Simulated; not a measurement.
# CaHI (P4/nmm): comparison of functionals at one structure

Aim: a comparison of functionals at one structure, for CaHI (P4/nmm), run from a script.

Program: an electronic-structure code through its Python package. The levels of theory stand in the script. These are calculated values, not measurements.

### 1 The system

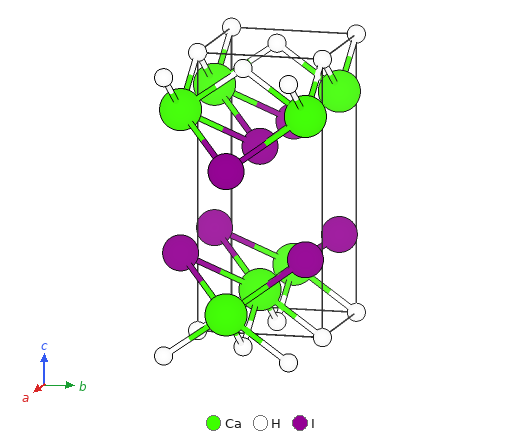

The starting structure, viewed slightly off an axis; calcium green, hydrogen white, iodine purple. 2×1×1 cells are drawn. Atoms on cell faces are repeated.

The script holds or builds the structure itself.

### 2 Script

run_xc.py reads:

```python
"""One structure of CaHI under several functionals."""

import dft as az


def main() -> None:
    lattice = az.Lattice.of(
        (4.071, 0.0, 0.0),
        (0.0, 4.071, 0.0),
        (0.0, 0.0, 8.941),
    )
    sites = [
        ("Ca", (0.0, 0.5, 0.16)),
        ("Ca", (0.5, 0.0, 0.84)),
        ("H", (0.0, 0.0, 0.0)),
        ("H", (0.5, 0.5, 0.0)),
        ("I", (0.0, 0.5, 0.675)),
        ("I", (0.5, 0.0, 0.325)),
    ]
    system = az.Crystal(lattice=lattice)
    for symbol, position in sites:
        system = system.atom(symbol, position)

    model = (
        system.calculation()
        .kpoints(mesh=(4, 4, 2), center="gamma")
        .occupations(az.OccupationsMethod.FIXED)
        .stress()
    )

    rows = []
    for value in ["pbesol", "revpbe", "blyp", "lda", "r2scan"]:
        rep = model.functional(value).run().report
        rows.append((value, rep["free_energy_ev"] / len(rep["lattice"]["sites"]), rep["n_iterations"], sum(rep["stress_gpa"][i][i] for i in range(3)) / 3, rep["n_kpoints"]))

    print("  functional   F/atom (eV)    iterations       P (GPa)      k-points")
    for row in rows:
        print(f"{str(row[0]):>12s}  {row[1]:12.5f}  {row[2]:12d}  {row[3]:12.3f}  {row[4]:12d}")


if __name__ == "__main__":
    main()
```

### 3 The calls as engine input

The engine receives this input (first run):

```yaml
crystal:
  lattice:
    - [4.071, 0.0, 0.0]
    - [0.0, 4.071, 0.0]
    - [0.0, 0.0, 8.941]
  atoms:
    - { symbol: Ca, position: [0.0, 0.5, 0.16] }
    - { symbol: Ca, position: [0.5, 0.0, 0.84] }
    - { symbol: H, position: [0.0, 0.0, 0.0] }
    - { symbol: H, position: [0.5, 0.5, 0.0] }
    - { symbol: I, position: [0.0, 0.5, 0.675] }
    - { symbol: I, position: [0.5, 0.0, 0.325] }
kpoints:
  mp_grid:
    grid: [4, 4, 2]
    shift: [0.0, 0.0, 0.0]
hamiltonian:
  xc: pbesol
scf:
  occupations:
    method: fixed
output:
  stress: true
```

### 4 The run

On the command line:

```console
> python run_xc.py
```

Log:

```text
DeckWarning: basis.ecutwfc = 420 eV, auto-derived from the records' recommended cutoffs: set by Ca (normal level)
DeckWarning: basis.ecutwfc = 500 eV, auto-derived from the records' recommended cutoffs: set by Ca (their level for a meta-GGA)
  functional   F/atom (eV)    iterations       P (GPa)      k-points
      pbesol   -3081.65627             7        -2.709            12
      revpbe   -3119.49738             7         0.213            12
        blyp   -3124.21031             6         0.563            12
         lda   -3049.14747             6        -4.149            12
      r2scan   -3123.13169             6        -1.354            12
```

(Warnings from the package without file and line.)

Run time: 20 s. Hardware: 1 thread, shared host.

### 5 What changed from run to run

The engine's inputs for some of the other runs:

Run 2, against run 1:

```diff
@@ -18 +18 @@
-  xc: pbesol
+  xc: revpbe
```

Run 3, against run 1:

```diff
@@ -18 +18 @@
-  xc: pbesol
+  xc: blyp
```

Run 5, against run 1:

```diff
@@ -18 +18 @@
-  xc: pbesol
+  xc: r2scan
```

Lines on the test bed's own set-up are left out of the output.

### 6 The engine's runs

The 5 runs, in the order started:

| run | functional | energy (eV/atom) | pressure (GPa) | gap on the mesh (eV) | SCF cycles | CPU time (s) |
| --- | --- | --- | --- | --- | --- | --- |
| 1 | pbesol | -3081.6563 | -2.71 | 3.22 | 7 | 2.3 |
| 2 | revpbe | -3119.4974 | 0.21 | 3.38 | 7 | 2.2 |
| 3 | blyp | -3124.2103 | 0.56 | 3.39 | 6 | 2.5 |
| 4 | lda | -3049.1475 | -4.15 | 3.12 | 6 | 2.2 |
| 5 | r2scan | -3123.1317 | -1.35 | 3.81 | 6 | 9 |

Totals hang on method, basis and potentials, so only like runs compare.

### 7 Results

| quantity | value |
| --- | --- |
| runs compared | 5 |
| pressure at this cell | -4.1 (lda) to 0.6 GPa (blyp) |
| gap on the mesh | 3.12 (lda) to 3.81 eV (r2scan) |

**Reading.** From lowest to highest: LDA (-4.1 GPa), PBEsol (-2.7 GPa), r2SCAN (-1.4 GPa), revPBE (0.2 GPa) and BLYP (0.6 GPa). At a fixed cell a lower pressure usually means a smaller equilibrium volume, so LDA prefers the smallest cell and BLYP the largest. Gaps by band count in the reports: PBEsol 3.22 eV, revPBE 3.38 eV, BLYP 3.39 eV, LDA 3.12 eV and r2SCAN 3.81 eV. Notes:
- Pressure is positive in compression.
- Total energies of different functionals can't be compared; pressures, moments and gaps at this one structure can.
